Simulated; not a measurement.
## GaSb (F-43m): in-plane stress against strain, fitted and tested on a withheld row

The database entry behind the starting cell differs from later determinations by our own check (about 0.4 % long), so it need not match the best structure at ambient conditions.

System: GaSb (F-43m), 1 Ga and 1 Sb in the cell. From the study “GaSb (F-43m) under biaxial strain in the (111) plane”.

Method: DFT LDA, scalar-relativistic, plane waves, PAW; PAW set soft_1. Settings shared by all rows: cutoff 420 eV, 12×12×12 k-mesh, Gaussian occupations. At strain (%) 3 and 4 the gap on the mesh is under 0.05 eV, where mesh and smearing no longer suit, so these members are left out. Spin-orbit coupling is left out, which can matter for the heavy elements here. The PAW files were made for PBE; the program adapts parts of them to the functional of the run, but their partial waves stay those of PBE, an approximation that was not tested in this session. Only the zone centre was solved, so an instability at another wavevector cannot show here. The k mesh is shifted off Γ, so the gap on the mesh misses a band edge that lies there.

Stress is positive in compression; energies are extrapolated to zero smearing, and E0 is that at rest; members with a gap under 0.05 eV are left out; the edges not held and the atoms are relaxed in each cell; all runs use 12×12×12 k points and Gaussian smearing of 0.015 eV.

The table, with one value held back:

```
strain (%)  in-plane stress (GPa)
        -4                      ?
        -3                  4.274
        -2                  2.746
        -1                  1.323
         0                  0.003
         1                 -1.211
         2                 -2.327
```

Q: Choose a law, fit it, and give the withheld in-plane stress (strain = -4 %).

**Law.** Hooke's law makes the stress proportional to the strain at first, and higher-order elasticity bends the line, so a parabola is fitted; stress is positive in compression. In symbols, σ = c0 + c1 x + c2 x², x in %, with in-plane stress in GPa.

**Fit.** Least squares on 6 rows gives c0 = 0.0034857, c1 = -1.26817 and c2 = 0.051714.

```
strain (%)  computed      fit  computed − fit
        -3     4.274   4.2734          0.0006
        -2     2.746   2.7467         -0.0007
        -1     1.323   1.3234         -0.0004
         0     0.003   0.0035         -0.0005
         1    -1.211  -1.2130          0.0020
         2    -2.327  -2.3260         -0.0010
```

The slope at zero strain gives a biaxial modulus of −100 c1 = 127 GPa in the (111) plane.

**Prediction.** At strain = -4 % the law predicts 5.9036 GPa. The computed value is 5.902 GPa, 0.0016 below the prediction (under 0.1 % of it). The row lies beyond the fitted rows, so this is an extrapolation. The miss is 1.6 times the rms residual of the fit, 0.0010.

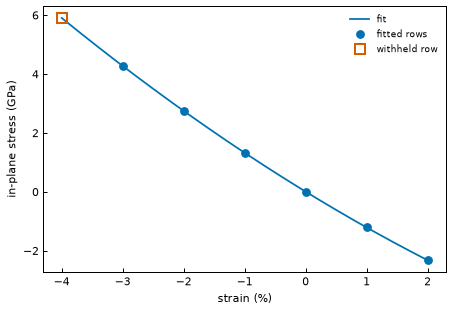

The rows, the fitted law and the withheld row.

Wall times in the study that this comes from, which may hold more runs than are used here (LDA, GaSb, 2 atoms, k-mesh 12×12×12, cutoff 420 eV), all on 4 threads of Arm Neoverse V1, shared host:

| run | runs | wall time |
| --- | --- | --- |
| cell relaxation | 8 | 9.3 to 25 s each |
| DFPT phonons | 7 | 38 to 42 s each |

[Logs are printed without paths, hosts, clocks, repeated set-up lines and the standing remarks that a program may print on its own settings, such as how far it seeks lower states.]

[Hosts, paths, dates, database ids (printed as entryN), source tags and the programs' standing remarks are cut or masked in the printed files.]
